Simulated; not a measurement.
## Carriers in SiO2

Aim: where do the bands of SiO2 have their extrema, how heavy are electrons and holes, and what Seebeck coefficient follows?

Main program and level: unnamed code; DFT PBEsol, scalar-relativistic, plane waves, PAW; PAW set soft_1.

## (1) The structure

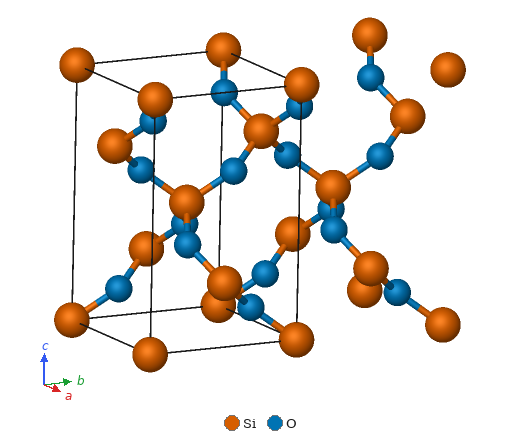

The starting structure, seen slightly off an axis (silicon orange, oxygen blue). 1×2×1 cells are drawn. This picture shows the conventional cell, with its axes. Bonds to atoms that aren't drawn are left out. Some periodic images of atoms are drawn too.

## (2) A first look on a coarse mesh

A cheap first run: it tells metal from semiconductor and sets the mesh and the occupations of what follows.

Contents of input.yaml:

```yaml
crystal:
  lattice:
    - [-2.37405, 2.37405, 3.744]
    - [2.37405, -2.37405, 3.744]
    - [2.37405, 2.37405, -3.744]
  atoms:
    - { symbol: Si, position: [0.0, 0.0, 0.0] }
    - { symbol: Si, position: [0.75, 0.25, 0.5] }
    - { symbol: O, position: [0.99838, 0.625, 0.87338] }
    - { symbol: O, position: [0.375, 0.24838, 0.37338] }
    - { symbol: O, position: [0.75162, 0.125, 0.12662] }
    - { symbol: O, position: [0.875, 0.00162, 0.62662] }
kpoints:
  mp_grid: { grid: [6, 6, 6] }
hamiltonian:
  xc: pbesol
  pseudopotentials: { kind: paw, paw: { folder: soft_1 }, xc_functional: pbe }
scf:
  occupations: { method: gaussian, width: 0.1 }
output:
  forces: true
  stress: true
  eigenvalues: true
basis:
  ecutwfc: 600.0
```

Run with:

```sh
dft run input.yaml --threads 8 --pin off --max-ram 16384MiB --backend cpu --events-out ev --progress --plain --runs-dir out
```

Numbers of over 12 decimals in the logs are rounded to 6 here.

Output:

```text
Engine: dft, aarch64-unknown-linux-gnu
Pseudopotentials: kind: paw
Pseudopotential: Si, paw, valence charge 4, recommended cutoff 420 eV (normal), soft_1/Si.paw
Pseudopotential: O, paw, valence charge 6, recommended cutoff 420 eV (normal), soft_1/O.paw
Functional definition: PBEsol
  exchange = pbesol_x
  correlation = pbesol_c
Crystal: 6 atoms, lattice volume = 84.406 Å³
Basis set: ecut = 600 eV, 2823 PW (Γ), exchange–correlation on 90×90×90 points (8 copies of the dense FFT grid, shifted against one another)
Bands: 22, of which v1, the nominal top of the filled ones, is band 16 counted from 1 (15 counted from 0)
Symmetry: 8 space group operations
Space group: I-42d (ITA 122), of the structure as read, at distance tolerance 4.4e-5 Å
k-points: 30 of 216 (time reversal used)
Non-local potential: Si, projectors of the file, l = 0: 2, l = 1: 2, l = 2: 1
Non-local potential: O, projectors of the file, l = 0: 2, l = 1: 2, l = 2: 1
PAW form: soft (Blöchl's): semilocal exchange-correlation on the pseudo side does not see the compensation charge
PAW frozen core: Si, regenerated for the run's functional, and the local potential with it (the file was generated under x = pbe(κ = 0.804, μ = 0.219515), c = pbe(β = 0.066725))
PAW frozen core: O, regenerated for the run's functional, and the local potential with it (the file was generated under x = pbe(κ = 0.804, μ = 0.219515), c = pbe(β = 0.066725))
PAW one-centre angular grid: Si, 110 points (default); XC on 64 Gauss nodes
PAW one-centre angular grid: O, 110 points (default); XC on 64 Gauss nodes
Initial density: superposition of atomic densities (chi_scale 0.1, normalization cell, long waves kept (reshape's long-wave potential 0.00 eV rms))
Initial wavefunctions: pseudopotential atomic-orbital guess
Functional: x = pbesol(κ = 0.804, μ = 0.123457), c = pbesol(β = 0.046)
SCF iter   1: F=—  HF=-3496.144789 eV  |F-HF|=—  |Δ(HF+E_count)|=         —  Δρ=1.16e-1  dr2=1.04e1  ethr=3.10e-3  ⟨swp⟩=6.5  Hψ=3798  notcnv=0
preconditioner: auto → none  [insulator: Δε(μ)=7.257 eV  Ē_g=17.763 eV  σ=0.100 eV  W_gap=1.00  n_scr=14 (ndim 8)  ℏωp=22.9 eV  f_vac=0.102  D(μ)=0.00/eV (n_scr^D=0)  ε∞_Penn≈2.7]
SCF iter   2: F=—  HF=-3493.590165 eV  |F-HF|=—  |Δ(HF+E_count)|=    2.55e0  Δρ=6.20e-2  dr2=1.38e0  ethr=3.10e-3  ⟨swp⟩=4.0  Hψ=2000  notcnv=0  defer=56
SCF iter   3: F=—  HF=-3493.229141 eV  |F-HF|=—  |Δ(HF+E_count)|=   3.61e-1  Δρ=1.93e-2  dr2=1.40e-1  ethr=3.10e-3  ⟨swp⟩=2.3  Hψ=1210  notcnv=0  defer=29
automatic band count: iteration 3 solves 21 bands in place of 22: the levels show a gap, and the empty bands left out lie too high to hold charge; the band table lists the bands solved (type scf.n_extra_bands for more)
SCF iter   4: F=—  HF=-3493.240129 eV  |F-HF|=—  |Δ(HF+E_count)|=   1.10e-2  Δρ=1.42e-3  dr2=9.26e-4  ethr=4.38e-4  ⟨swp⟩=2.4  Hψ=1094  notcnv=0  defer=30
SCF iter   5: F=—  HF=-3493.240672 eV  |F-HF|=—  |Δ(HF+E_count)|=   5.44e-4  Δρ=2.47e-4  dr2=2.31e-5  ethr=2.89e-6  ⟨swp⟩=2.4  Hψ=1066  notcnv=0
automatic band count: iteration 5 solves 20 bands in place of 21: the levels show a gap, and the empty bands left out lie too high to hold charge; the band table lists the bands solved (type scf.n_extra_bands for more)
SCF iter   6: F=—  HF=-3493.240715 eV  |F-HF|=—  |Δ(HF+E_count)|=   4.24e-5  Δρ=3.59e-5  dr2=8.76e-7  ethr=7.23e-8  ⟨swp⟩=2.0  Hψ=1080  notcnv=0
SCF iter   7: F=-3493.240715 eV  HF=-3493.240715 eV  |F-HF|=2.92e-9  |Δ(HF+E_count)|=   2.40e-7  Δρ=5.51e-6  dr2=2.20e-8  ethr=3.13e-10  ⟨swp⟩=7.9  Hψ=3436  notcnv=0
SCF 1 converged in 7 iterations: F = -3493.240715 eV  dr2 = 2.20e-8
  greatest PAW one-centre occupation: 0.860 electrons in one spin orbital (limit 2), on the O atom at site 5 (counted from 0), in its partial waves of l = 0
SCF converged after 7 iterations
Free energy (F): -3493.240715 eV
Harris-Foulkes:  -3493.240715 eV  (|F-HF|=2.92e-9)
Internal energy: -3493.240715 eV  (E = F + TS)
E sigma→0 (E₀):  -3493.240715 eV
Fermi energy:    4.050719 eV
--- Per-component energies (eV) ---
  E_band       = -174.354786
  E_kinetic    = 774.462010
  E_local      = -2179.080767  (includes V_loc(G=0)·N_el)
  E_nonlocal   = 255.546495
  E_hartree    = 809.075137
  E_xc         = -396.825516
  E_vxc        = -461.283935  (∫ρ·V_xc dr)
  E_paw        = -1627.922874  (= ΣΔE_a)
  E_vpaw       = -182.149031  (= ΣTr[D̂ρ^β])
  E_aug_tail   = 0.000810  (compensation charges beyond the density's cutoff)
  E_ewald      = -1128.700283
  E_core_change = 0.204273  (= ΣΔE_core)
  E_smearing   = -0.000000  (= −TS)
  E_closure    = 0.000000  (closes the sum)
  Σ components = -3493.240715   (vs F -3493.240715, Δ=0.00e0)
--- Forces (eV/Å), atoms counted from 1 ---
  atom   1  Si     0.00000000    -0.00000000    -0.00000000
  atom   2  Si     0.00000000     0.00000000     0.00000000
  atom   3  O     -0.00000000     0.00130415    -0.00000000
  atom   4  O      0.00130415     0.00000000     0.00000000
  atom   5  O     -0.00000000    -0.00130415     0.00000000
  atom   6  O     -0.00130415     0.00000000     0.00000000
  max |Σ_I F_I| component: 1.73e-17 eV/Å
--- Stress (GPa, compression-positive) ---
        1.838735       0.000000       0.000000
        0.000000       1.838735       0.000000
        0.000000       0.000000      -0.205104
  P = ⅓ Tr σ = 1.1575 GPa (11.575 kbar)
--- Band table (eV; the first three rows and the last of 30) ---
  k-point 0: bands = [... 12 lower, -0.2503, 0.0178, 1.0610, 1.0610, 7.0392, 9.6605, 12.2786, 12.2786]
  k-point 1: bands = [... 12 lower, -0.2662, 0.1938, 1.0107, 1.0156, 7.6758, 10.0826, 11.4776, 12.0437]
  k-point 2: bands = [... 12 lower, -0.0663, 0.4033, 0.8967, 0.9094, 9.1080, 10.9620, 10.9647, 11.3934]
  k-point 29: bands = [... 12 lower, -0.4476, -0.4476, 0.9568, 0.9568, 10.0424, 10.0424, 10.6733, 10.6733]
```

Elapsed: 1.2 s, on 8 threads of Arm Neoverse V2, shared host; peak memory 0.43 GiB.

The column dr2 measures how far the density is from self-consistency, as an energy; F and HF (Harris–Foulkes) agree once it is small.

Numbers from this step:

```yaml
free_energy: -3493.2407 eV
pressure: 1.157 GPa
energy_per_atom: -582.2068 eV
volume_per_atom: 14.07 Å³/atom
vbm_k: 0, 0, 0
cbm_k: 0, 0, 0
gap_on_the_ground_state_mesh: 5.978 eV
direct_gap_on_the_ground_state_mesh: 5.978 eV
```

The cell starts compressed (1.2 GPa), and the mesh shows a gap of 5.98 eV.

## (3) Relaxing the structure

Gaps and masses hang on the geometry, which is therefore relaxed at this level first.

input.yaml: that of step 2 with these lines changed.

```diff
@@ -18,3 +18,3 @@
 scf:
-  occupations: { method: gaussian, width: 0.1 }
+  occupations: { method: gaussian, width: 0.02 }
 output:
@@ -25 +25,6 @@
   ecutwfc: 600.0
+relax:
+  adjacent_minimum: "off"
+  f_tol: 0.005
+  max_steps: 80
+  cell: { stress_tol: 0.05 }
```

Output:

```text
[...]
Crystal: 6 atoms, lattice volume = 84.406 Å³
Basis set: ecut = 600 eV, 2823 PW (Γ), exchange–correlation on 90×90×90 points (8 copies of the dense FFT grid, shifted against one another)
Bands: 22, of which v1, the nominal top of the filled ones, is band 16 counted from 1 (15 counted from 0)
Symmetry: 8 space group operations
[...]
k-points: 30 of 216 (time reversal used)
[...]
SCF iter   1: F=—  HF=-3496.144838 eV  |F-HF|=—  |Δ(HF+E_count)|=         —  Δρ=1.16e-1  dr2=1.04e1  ethr=3.10e-3  ⟨swp⟩=7.2  Hψ=3947  notcnv=0
[...]
SCF iter   7: F=-3493.240715 eV  HF=-3493.240715 eV  |F-HF|=8.02e-9  |Δ(HF+E_count)|=   1.65e-7  Δρ=4.69e-6  dr2=1.26e-8  ethr=3.13e-10  ⟨swp⟩=13.5  Hψ=3990  notcnv=0
SCF 1 converged in 7 iterations: F = -3493.240715 eV  dr2 = 1.26e-8
[...]
relax step   1: F+E_penalty+E_count = -3493.24071458 eV  Δ(F+E_penalty+E_count) = +0.000e0 eV  max|allowed force component| = 1.317e-3 eV/Å  Δτ_max = 0.0000 Å  P = +1.158 GPa  Ω = 84.406 Å³  (7 SCF iters, dr2 threshold 1.00e-7 eV, accepted)
Crystal: 6 atoms, lattice volume = 85.183 Å³
Basis set: ecut = 600 eV, 2847 PW (Γ), exchange–correlation on 90×90×90 points (8 copies of the dense FFT grid, shifted against one another)
[...]
iter 1 solved again at ethr=5.42e-6 eV; its pass at ethr=3.10e-3 eV (dr2=1.73e-3 eV) is discarded
[...]
SCF iter   5: F=-3493.253045 eV  HF=-3493.253045 eV  |F-HF|=1.54e-8  |Δ(HF+E_count)|=   4.85e-7  Δρ=7.45e-6  dr2=1.56e-8  ethr=1.87e-9  ⟨swp⟩=6.3  Hψ=3027  notcnv=0
SCF 2 converged in 5 iterations: F = -3493.253045 eV  dr2 = 1.56e-8
relax step   2: F+E_penalty+E_count = -3493.25304453 eV  Δ(F+E_penalty+E_count) = -1.233e-2 eV  max|allowed force component| = 4.442e-2 eV/Å  Δτ_max = 0.0096 Å  P = +0.573 GPa  Ω = 85.183 Å³  energy of the carried Pulay correction = -1.018e-4 eV  (5 SCF iters, dr2 threshold 6.00e-7 eV, accepted)
Crystal: 6 atoms, lattice volume = 88.352 Å³
Basis set: ecut = 600 eV, 2927 PW (Γ), exchange–correlation on 90×90×90 points (8 copies of the dense FFT grid, shifted against one another)
[...]
SCF iter   6: F=-3493.280721 eV  HF=-3493.280721 eV  |F-HF|=6.93e-9  |Δ(HF+E_count)|=   8.30e-7  Δρ=3.81e-6  dr2=5.24e-9  ethr=1.87e-9  ⟨swp⟩=6.9  Hψ=3166  notcnv=0
SCF 3 converged in 6 iterations: F = -3493.280721 eV  dr2 = 5.24e-9
[...]
relax step   3: F+E_penalty+E_count = -3493.28072133 eV  Δ(F+E_penalty+E_count) = -2.768e-2 eV  max|allowed force component| = 6.700e-2 eV/Å  Δτ_max = 0.0600 Å  P = +0.022 GPa  Ω = 88.352 Å³  energy of the carried Pulay correction = -5.110e-4 eV  (6 SCF iters, dr2 threshold 6.00e-7 eV, accepted)
[...]
relax step   4: F+E_penalty+E_count = -3493.28506856 eV  Δ(F+E_penalty+E_count) = -4.347e-3 eV  max|allowed force component| = 7.931e-2 eV/Å  Δτ_max = 0.0205 Å  P = -0.552 GPa  Ω = 89.650 Å³  energy of the carried Pulay correction = -6.682e-4 eV  (5 SCF iters, dr2 threshold 6.00e-7 eV, accepted)
[...]
relax step   5: F+E_penalty+E_count = -3493.28840225 eV  Δ(F+E_penalty+E_count) = -3.334e-3 eV  max|allowed force component| = 1.216e-2 eV/Å  Δτ_max = 0.0346 Å  P = +0.182 GPa  Ω = 90.831 Å³  energy of the carried Pulay correction = -8.092e-4 eV  (5 SCF iters, dr2 threshold 6.00e-7 eV, accepted)
[...]
relax step   6: F+E_penalty+E_count = -3493.28846288 eV  Δ(F+E_penalty+E_count) = -6.064e-5 eV  max|allowed force component| = 6.499e-4 eV/Å  Δτ_max = 0.0016 Å  P = -0.010 GPa  Ω = 91.010 Å³  energy of the carried Pulay correction = -8.308e-4 eV  (5 SCF iters, dr2 threshold 1.07e-7 eV, accepted)
[...]
SCF iter   5: F=-3493.289588 eV  HF=-3493.289588 eV  |F-HF|=2.82e-11  |Δ(HF+E_count)|=   1.67e-9  Δρ=1.53e-7  dr2=1.16e-11  ethr=1.00e-12  ⟨swp⟩=5.6  Hψ=2750  notcnv=0
SCF 7 converged in 5 iterations: F = -3493.289588 eV  dr2 = 1.16e-11
relax step   7: F+E_penalty+E_count = -3493.28958825 eV  Δ(F+E_penalty+E_count) = -1.125e-3 eV  max|allowed force component| = 9.291e-4 eV/Å  Δτ_max = 0.0000 Å  P = -0.007 GPa  Ω = 91.010 Å³  stress off target by 1.98e-2 GPa  SCF on the basis re-selected at this cell (its energy is not comparable with the rows above)  (5 SCF iters)
basis re-selected at this cell: Δ(F+E_penalty+E_count) = -1.125e-3 eV, ΔP = +0.003 GPa vs the last step (what re-selecting the basis moved, of the pressure what is left beyond the Pulay correction that the steps carried, after the strain that the cell walked since its last selection, with what the two solves' SCF thresholds leave and, on support functions, any second-order correction that the steps lacked; it is no m [...]
SCF converged after 5 iterations
Free energy (F): -3493.289588 eV
[...]
Internal energy: -3493.289588 eV  (E = F + TS)
E sigma→0 (E₀):  -3493.289588 eV
Fermi energy:    3.490036 eV
[...]
--- Forces (eV/Å), atoms counted from 1 ---
  atom   1  Si     0.00000000     0.00000000    -0.00000000
  atom   2  Si    -0.00000000     0.00000000     0.00000000
  atom   3  O      0.00000000    -0.00092910     0.00000000
  atom   4  O     -0.00092910    -0.00000000    -0.00000000
  atom   5  O      0.00000000     0.00092910    -0.00000000
  atom   6  O      0.00092910    -0.00000000     0.00000000
  max |Σ_I F_I| component: 7.29e-17 eV/Å
--- Stress (GPa, compression-positive) ---
       -0.000936       0.000000       0.000000
        0.000000      -0.000936      -0.000000
        0.000000      -0.000000      -0.019849
  P = ⅓ Tr σ = -0.0072 GPa (-0.072 kbar)
--- Band table (eV; the first three rows and the last of 30) ---
  k-point 0: bands = [... 12 lower, -0.9430, -0.1180, 0.5803, 0.5803, 6.3997, 9.2490, 11.0037, 11.0037, ... 2 higher]
  k-point 1: bands = [... 12 lower, -1.0131, -0.0704, 0.4987, 0.5034, 6.9707, 9.5767, 10.3344, 10.8253, ... 2 higher]
  k-point 2: bands = [... 12 lower, -0.8366, -0.0872, 0.3144, 0.3483, 8.3055, 10.0630, 10.1557, 10.7336, ... 2 higher]
  k-point 29: bands = [... 12 lower, -0.8840, -0.8840, 0.2631, 0.2631, 9.3912, 9.3912, 10.6915, 10.6915, ... 2 higher]
--- Relaxed structure (6 steps of the walk, 6 accepted, 1 SCFs on fresh bases) ---
  F+E_penalty+E_count = -3493.28958825 eV   max|allowed force component| = 9.291e-4 eV/Å   (the final SCF, on the basis selected at the relaxed cell)
  cell:  # Å, volume = 91.0098 Å³
    - [-2.490223, 2.490223, 3.669036]
    - [2.490223, -2.490223, 3.669036]
    - [2.490223, 2.490223, -3.669036]
  atoms:
    - { symbol: Si, position: [1.82675541372002e-19, -1.2178369424800174e-19, 0] }
    - { symbol: Si, position: [0.75, 0.250000, 0.5] }
    - { symbol: O, position: [0.971789, 0.625000, 0.846789] }
    - { symbol: O, position: [0.375, 0.221789, 0.346789] }
    - { symbol: O, position: [0.778211, 0.125000, 0.153211] }
    - { symbol: O, position: [0.875000, 0.028211, 0.653211] }
```

Run time: 9.5 s. Hardware: 8 threads; peak memory 0.5 GiB.

Relaxation path:

```
step  energy less that of the first step (eV)  largest force component (eV/Å)  pressure (GPa)  volume (Å³)
   1                                   0.0000                          0.0013            1.16        84.41
   2                                  -0.0123                          0.0444            0.57        85.18
   3                                  -0.0400                          0.0670            0.02        88.35
   4                                  -0.0444                          0.0793           -0.55        89.65
   5                                  -0.0477                          0.0122            0.18        90.83
   6                                  -0.0477                          0.0006           -0.01        91.01
  7*                                  -0.0489                          0.0009           -0.01        91.01
```

Relaxation steps marked * repeat the geometry before them on a plane-wave basis chosen anew for their cell, so energy and pressure can jump there.

The run keeps the 8 symmetry operations that it works with, so distortions that break them were not tested.

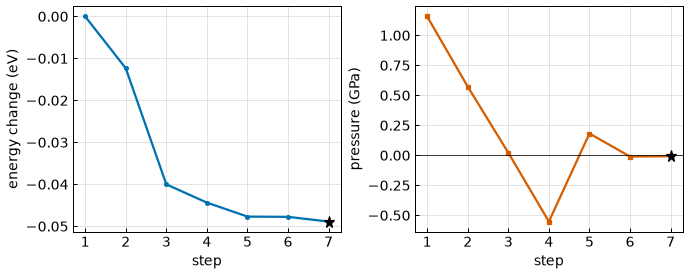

Energy and pressure along the relaxation. Stars mark steps on a basis chosen anew.

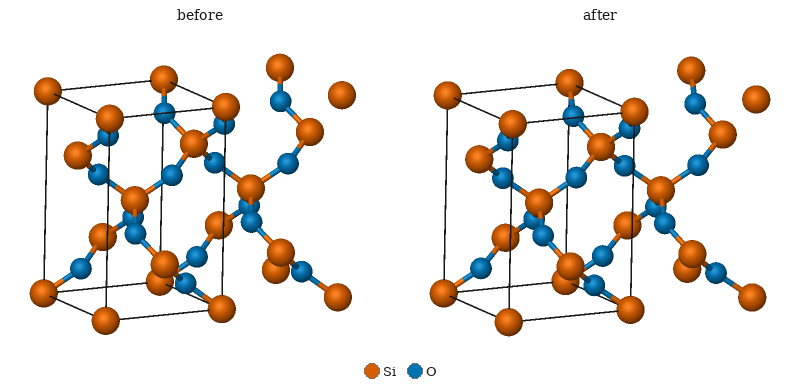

Before and after, at one scale. Bonds to atoms that aren't drawn are left out.

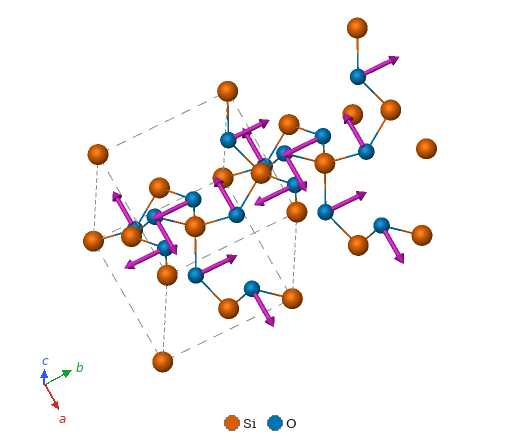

Displacements in the relaxation, exaggerated, measured against the changing cell; the longest in the cell stands for 0.13 Å. Bonds to atoms that aren't drawn are left out. 1×2×1 conventional cells are drawn. Some periodic images of atoms are drawn too.

```
conventional cell, symmetrised  before  after  change
                         a (Å)   4.748  4.980  +4.9 %
                         b (Å)   4.748  4.980  +4.9 %
                         c (Å)   7.488  7.338  -2.0 %
              volume (Å³/atom)   14.07  15.17  +7.8 %
```

The atoms that moved most (Å, as changes of fractional coordinates times the final cell):

```
atom      dx      dy     dz  length
  O6   0.132   0.000  0.000   0.132
  O3   0.000  -0.132  0.000   0.132
  O4  -0.132   0.000  0.000   0.132
  O5   0.000   0.132  0.000   0.132
```

Final coordinates:

```cif
data_structure
_symmetry_space_group_name_H-M 'P 1'
_symmetry_Int_Tables_number 1
_cell_length_a 5.0857
_cell_length_b 5.0857
_cell_length_c 5.0857
_cell_angle_alpha 121.364
_cell_angle_beta 121.364
_cell_angle_gamma 87.652
_cell_volume 91.01
loop_
_atom_site_label
_atom_site_type_symbol
_atom_site_fract_x
_atom_site_fract_y
_atom_site_fract_z
_atom_site_occupancy
Si1 Si 0.00000 0.00000 0.00000 1
Si2 Si 0.75000 0.25000 0.50000 1
O3 O 0.97179 0.62500 0.84679 1
O4 O 0.37500 0.22179 0.34679 1
O5 O 0.77821 0.12500 0.15321 1
O6 O 0.87500 0.02821 0.65321 1
```

This step gave:

```
free energy                         : -3493.2896 eV
pressure                            : -0.007240 GPa
energy per atom                     : -582.2149 eV
volume per atom                     : 15.17 Å³/atom
gap on the ground-state mesh        : 5.819 eV
direct gap on the ground-state mesh : 5.819 eV
```

The relaxation ends with a largest force component of 9.3e-4 eV/Å and a pressure of -0.01 GPa.

## (4) Tighter thresholds

The runs that follow take small differences, which need a base closer to rest than an ordinary relaxation gives.

input.yaml, the sections that differ from step 3:

```yaml
crystal:
  lattice:
    - [-2.4902225713, 2.4902225713, 3.6690358154]
    - [2.4902225713, -2.4902225713, 3.6690358154]
    - [2.4902225713, 2.4902225713, -3.6690358154]
  atoms:
    - { symbol: Si, position: [0.0, 0.0, 0.0] }
    - { symbol: Si, position: [0.75, 0.25, 0.5] }
    - { symbol: O, position: [0.9717891287, 0.625, 0.8467891287] }
    - { symbol: O, position: [0.375, 0.2217891287, 0.3467891287] }
    - { symbol: O, position: [0.7782108713, 0.125, 0.1532108713] }
    - { symbol: O, position: [0.875, 0.0282108713, 0.6532108713] }
scf:
  occupations: { method: fixed }
relax:
  adjacent_minimum: "off"
  f_tol: 0.001
  max_steps: 60
  cell: { stress_tol: 0.01 }
# kpoints, hamiltonian, output, basis: as in step 3
```

Output:

```text
[...]
Crystal: 6 atoms, lattice volume = 91.010 Å³
Basis set: ecut = 600 eV, 3043 PW (Γ), exchange–correlation on 90×90×90 points (8 copies of the dense FFT grid, shifted against one another)
Bands: 22, of which v1, the nominal top of the filled ones, is band 16 counted from 1 (15 counted from 0)
Symmetry: 8 space group operations
[...]
k-points: 30 of 216 (time reversal used)
[...]
cell:  # Å, volume = 91.0236 Å³
    - [-2.490766, 2.490766, 3.667992]
    - [2.490766, -2.490766, 3.667992]
    - [2.490766, 2.490766, -3.667992]
  atoms:
    - { symbol: Si, position: [0, 0, 0] }
    - { symbol: Si, position: [0.75, 0.250000, 0.5] }
    - { symbol: O, position: [0.971714, 0.625000, 0.846714] }
    - { symbol: O, position: [0.375, 0.221714, 0.346714] }
    - { symbol: O, position: [0.778286, 0.125000, 0.153286] }
    - { symbol: O, position: [0.875000, 0.028286, 0.653286] }
[key lines of the parts left out:]
SCF converged after 5 iterations
Free energy (F): -3493.289592 eV
Fermi energy:    0.579316 eV
P = ⅓ Tr σ = -0.0039 GPa (-0.039 kbar)
```

Run time: 5.7 s. Hardware: 8 threads; peak memory 0.5 GiB; 39 s of CPU time.

Little changed from the start: no atom moved by 0.005 Å and no cell edge by 0.1 %.

This step gave:

* pressure: -0.003921 GPa

(Continued in part 2 of 3.)

[Launcher and loader lines and one remark on files are left out of these logs.]

[Logs are printed without paths, hosts, clocks, repeated set-up lines and the standing remarks that a program may print on its own settings, such as how far it seeks lower states.]

[Hosts, paths, dates, database ids (printed as entryN), source tags and the programs' standing remarks are cut or masked in the printed files.]
